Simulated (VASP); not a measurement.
# Electron bands of Fe₃Ge by spin

Fe₃Ge (space group P6₃/mmc, No. 194), a = 5.124 Å and c = 4.198 Å. Calculated in VASP with the SCAN functional (5 × 5 × 5 k-points). The cell of 8 atoms carries a moment of 14.74 μB. Zero is the Fermi level, the same for both spins.

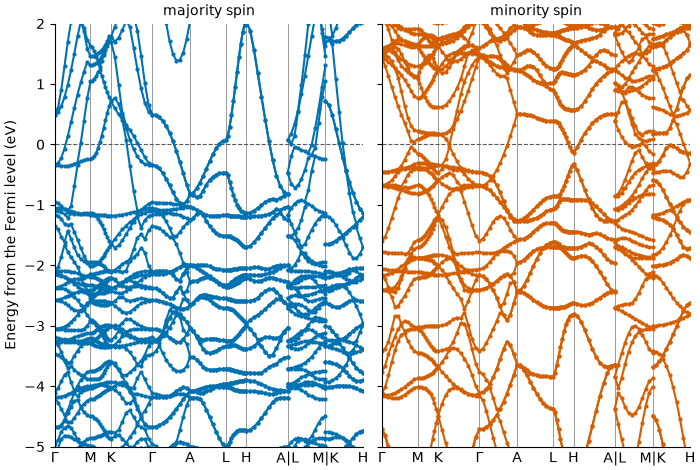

Five majority bands cross the Fermi level. Two minority bands cross the Fermi level. The bands are those of this one magnetic state; whether another order of the moments lies lower isn't tested here. Spin–orbit coupling isn't included.

The run (VASP, SCF and bands, SCAN, spin-polarised, Fe3Ge, 8 atoms, k-mesh 5×5×5, cutoff 350 eV) took 9.2 min on 4 MPI ranks of Intel Xeon Platinum 8259CL at 2.50GHz (Skylake/Cascade Lake), shared host.
